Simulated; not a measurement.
# NaH: vibrational heat capacity

NaH in the cubic space group Fm3̄m, with a = 4.837 Å. The phonons behind the curve were computed with PBE by linear response on a 4 × 4 × 4 mesh of wavevectors.

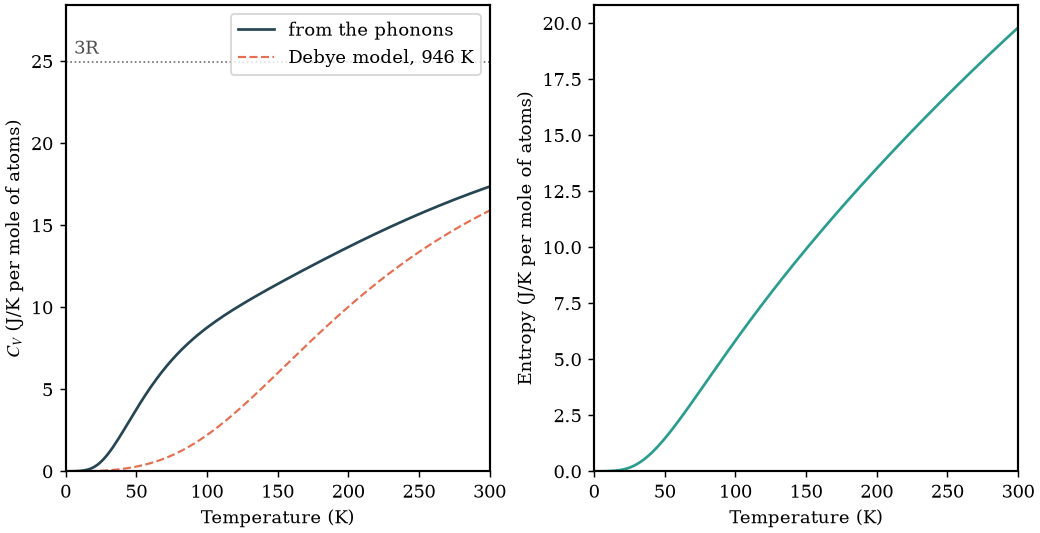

At 300 K the heat capacity is 17.4 J/K per mole of atoms, 70 % of the classical 3R = 24.9. Half of 3R is reached at 173 K. The highest phonon frequency is 888 cm⁻¹, which corresponds to 1277 K: far below that temperature the stiffest modes are hardly excited. The dashed line is a Debye model with 946 K, taken from the second moment of the spectrum. It departs most near 103 K, where it is 6.6 J/K lower than the sum over the computed modes. The vibrational entropy at 300 K is 19.7 J/K per mole of atoms. All of this is harmonic, at constant volume.

Cost of the run (DFPT phonons, PBE, NaH, 2 atoms, k-mesh 8×8×8, cutoff 1197.3 eV, q-mesh 4×4×4): 34 s of wall time on 4 threads of AMD EPYC 9R45 (Zen 5), shared host.
